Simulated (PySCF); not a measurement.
Single-point calculation of NO₃ (charge −1)

NO₃ (nitrate), charge −1, computed with B2PLYP/aug-cc-pVDZ, RKS (PySCF 2.14.0).

A bond length was changed on purpose from its optimised value.

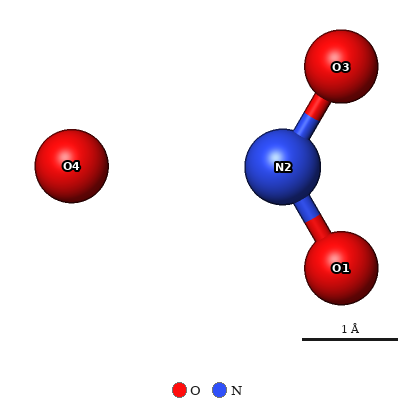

The structure (ball-and-stick view, seen on its broad side; atoms are numbered from 1 in the order of the input). Sticks are drawn by distance; a stretched bond gets none, so the picture shows separate pieces. Bond lengths as drawn: N–O 1.23 to 1.24 Å.

## Input file (input.py)
```python
from pyscf import gto, dft, mp

mol = gto.Mole()
mol.atom = '''
O    0.897170   0.049732   1.707008
N    0.595450  -0.473998   0.629778
O    1.069360  -1.572338   0.323238
O   -0.757710   0.584820  -0.780120
'''
mol.verbose = 4
mol.charge = -1
mol.spin = 0
mol.basis = 'aug-cc-pvdz'
mol.max_memory = 1860
mol.build()

calc0 = dft.RKS(mol, xc='0.53*HF + 0.47*B88, 0.73*LYP')
calc0.conv_tol = 1e-10
calc0.grids.level = 5
calc0.kernel()
if not calc0.converged:
    calc0 = calc0.newton().run(calc0.mo_coeff, calc0.mo_occ)

pt = mp.MP2(calc0, frozen=4).run()
energy = calc0.e_tot + 0.27 * pt.e_corr
print('PT2 part  %.8f' % (0.27 * pt.e_corr))
print('Final energy', energy)
```

Hardware: 1 thread of Arm Neoverse V2, 24 GiB of memory available, shared host.

Command:
```bash
OMP_NUM_THREADS=1 python input.py
```

## Output
```
PySCF version 2.14.0

[INPUT] num. atoms = 4
[INPUT] num. electrons = 32
[INPUT] charge = -1
[INPUT] spin (= nelec alpha-beta = 2S) = 0
[INPUT] symmetry False subgroup None
[INPUT] Mole.unit = angstrom
[INPUT] Symbol           X                Y                Z      unit          X                Y                Z       unit  Magmom
[INPUT]  1 O      0.897170000000   0.049732000000   1.707008000000 AA    1.695405587176   0.093979859627   3.225777612442 Bohr   0.0
[INPUT]  2 N      0.595450000000  -0.473998000000   0.629778000000 AA    1.125237420872  -0.895726403592   1.190107939276 Bohr   0.0
[INPUT]  3 O      1.069360000000  -1.572338000000   0.323238000000 AA    2.020797528565  -2.971288195246   0.610831293052 Bohr   0.0
[INPUT]  4 O     -0.757710000000   0.584820000000  -0.780120000000 AA   -1.431864381844   1.105149632168  -1.474213144296 Bohr   0.0

nuclear repulsion = 99.4738539126309
number of shells = 32
number of NR pGTOs = 140
number of NR cGTOs = 92
basis = aug-cc-pvdz
ecp = {}

******** <class 'pyscf.dft.rks.RKS'> ********
method = RKS
initial guess = minao
damping factor = 0
level_shift factor = 0
DIIS = <class 'pyscf.scf.diis.CDIIS'>
diis_start_cycle = 1
diis_space = 8
diis_damp = 0
SCF conv_tol = 1e-10
SCF conv_tol_grad = None
SCF max_cycles = 50
direct_scf = True
direct_scf_tol = 1e-13
XC library pyscf.dft.libxc version 7.0.0
    S. Lehtola, C. Steigemann, M. J.T. Oliveira, and M. A.L. Marques.,  SoftwareX 7, 1–5 (2018)
XC functionals = 0.53*HF + 0.47*B88, 0.73*LYP
    A. D. Becke.,  Phys. Rev. A 38, 3098 (1988)
    C. Lee, W. Yang, and R. G. Parr.,  Phys. Rev. B 37, 785 (1988)
    B. Miehlich, A. Savin, H. Stoll, and H. Preuss.,  Chem. Phys. Lett. 157, 200 (1989)
radial grids:
    Treutler-Ahlrichs [JCP 102, 346 (1995); DOI:10.1063/1.469408] (M4) radial grids

becke partition: Becke, JCP 88, 2547 (1988); DOI:10.1063/1.454033
pruning grids: <function nwchem_prune>
grids dens level: 5
symmetrized grids: False
atomic radii adjust function: <function treutler_atomic_radii_adjust>
small_rho_cutoff = 0
Set gradient conv threshold to 1e-05
Initial guess from minao.
tot grids = 171048
init E= -279.865752692086
  HOMO = -0.363727318229262  LUMO = -0.208292442434268  gap/eV = 4.22960
cycle= 1 E= -279.053837941178  delta_E= 0.812  |g|=  1.6  |ddm|= 2.15
  HOMO = 0.147124279046189  LUMO = 0.185837379105222  gap/eV = 1.05344
cycle= 2 E= -271.807063131716  delta_E= 7.25  |g|=  3.4  |ddm|=  141
  HOMO = -0.104741379581467  LUMO = 0.0320647321770915  gap/eV = 3.72268
cycle= 3 E= -278.785144548691  delta_E= -6.98  |g|= 1.78  |ddm|=  141
  HOMO = -0.163142302755648  LUMO = 0.0300591435682307  gap/eV = 5.25728
cycle= 4 E= -279.385956849557  delta_E= -0.601  |g|= 1.02  |ddm|= 0.686
  HOMO = -0.13472007981511  LUMO = 0.0525595890004964  gap/eV = 5.09614
cycle= 5 E= -279.7263635036  delta_E= -0.34  |g|= 0.39  |ddm|= 0.753
  HOMO = -0.113591920421144  LUMO = 0.142448658353609  gap/eV = 6.96722
cycle= 6 E= -279.783532331847  delta_E= -0.0572  |g|= 0.125  |ddm|= 0.583
  HOMO = -0.132521141602675  LUMO = 0.104656948970177  gap/eV = 6.45394
cycle= 7 E= -279.787987987233  delta_E= -0.00446  |g|= 0.0448  |ddm|= 0.124
  HOMO = -0.125408251214431  LUMO = 0.111506453828019  gap/eV = 6.44678
cycle= 8 E= -279.788074256918  delta_E= -8.63e-05  |g|= 0.057  |ddm|= 0.0935
  HOMO = -0.124153145127844  LUMO = 0.110102436236508  gap/eV = 6.37442
cycle= 9 E= -279.788547516548  delta_E= -0.000473  |g|= 0.0381  |ddm|= 0.024
  HOMO = -0.125020814482207  LUMO = 0.107843288487659  gap/eV = 6.33655
cycle= 10 E= -279.788935135041  delta_E= -0.000388  |g|= 0.00652  |ddm|= 0.0301
  HOMO = -0.125617051916828  LUMO = 0.107898974662154  gap/eV = 6.35429
cycle= 11 E= -279.788944860311  delta_E= -9.73e-06  |g|= 0.00365  |ddm|= 0.00897
  HOMO = -0.125674984334788  LUMO = 0.107996617946079  gap/eV = 6.35853
cycle= 12 E= -279.788947369551  delta_E= -2.51e-06  |g|= 0.000825  |ddm|= 0.00255
  HOMO = -0.125670980948565  LUMO = 0.108054806718885  gap/eV = 6.36000
cycle= 13 E= -279.788947580738  delta_E= -2.11e-07  |g|= 0.000105  |ddm|= 0.00101
  HOMO = -0.125663874552729  LUMO = 0.108045119215112  gap/eV = 6.35955
cycle= 14 E= -279.788947584734  delta_E= -4e-09  |g|= 7.54e-05  |ddm|= 0.000176
  HOMO = -0.125665877232989  LUMO = 0.108046414721917  gap/eV = 6.35964
cycle= 15 E= -279.788947585973  delta_E= -1.24e-09  |g|= 8e-06  |ddm|= 6.65e-05
  HOMO = -0.12566660438946  LUMO = 0.108045473878947  gap/eV = 6.35963
cycle= 16 E= -279.788947586027  delta_E= -5.33e-11  |g|= 4.99e-06  |ddm|= 1.97e-05
  HOMO = -0.125666690404421  LUMO = 0.108046751259151  gap/eV = 6.35967
```

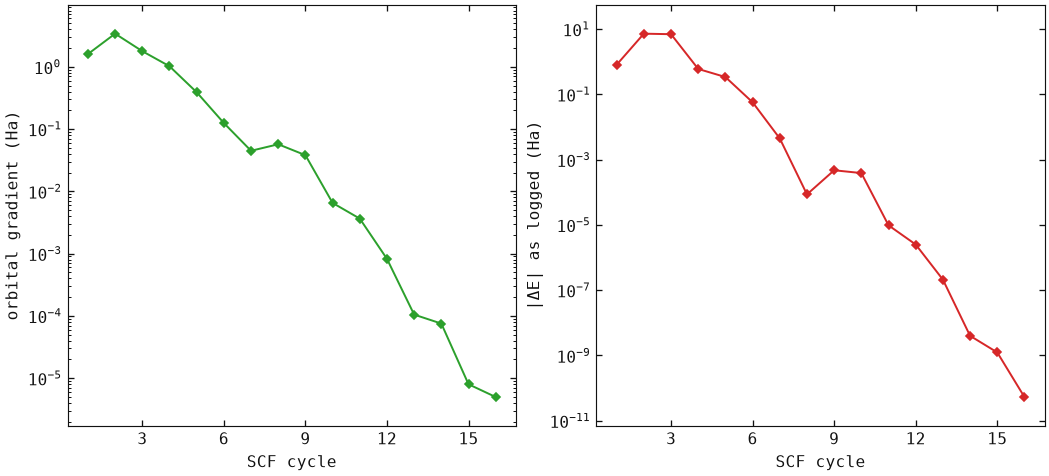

Convergence of the self-consistent field: orbital gradient and size of the energy change against the SCF cycle. The residual comes down, with one marked jump up, by a factor of about 2, at step 2.

```
Extra cycle  E= -279.788947586027  delta_E= -1.71e-13  |g|= 6.69e-06  |ddm|= 1.08e-05
converged SCF energy = -279.788947586027

******** <class 'pyscf.mp.mp2.RMP2'> ********
nocc = 12, nmo = 88
frozen orbitals 4
E(RMP2) = -280.804684936112  E_corr = -1.01573735008506
E(SCS-RMP2) = -280.766862330584  E_corr = -0.977914744557589
E_corr(same-spin) = -0.278042394859013
E_corr(oppo-spin) = -0.737694955226043
PT2 part  -0.27424908
Final energy -280.0631966705497
```

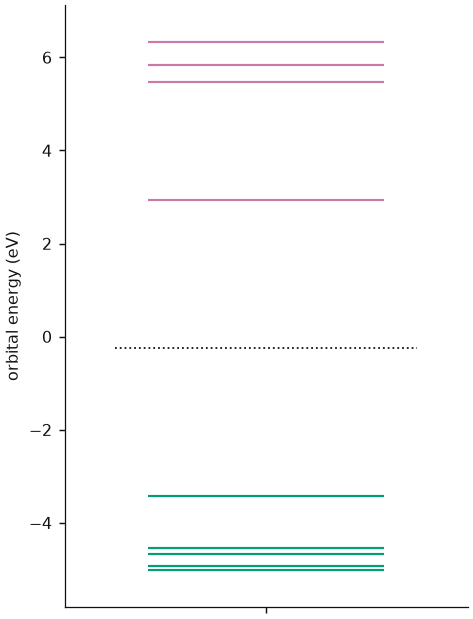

Orbital energies near the frontier; the dotted line parts filled from empty levels, and levels within 0.02 eV of each other stand side by side. Highest filled −3.42 eV, lowest empty 2.94 eV, 6.36 eV apart.

## Summary

| quantity | value |
| --- | --- |
| outcome | converged |
| total energy | −280.063197 hartree |
| SCF energy | −279.788948 hartree |
| basis functions | 92 |
| HOMO | −3.42 eV |
| LUMO | 2.94 eV |
| wall time | 16 s |
| peak memory | 0.44 GiB |

## Notes

Further notes kept with the run: dipole of an ion depends on the origin.
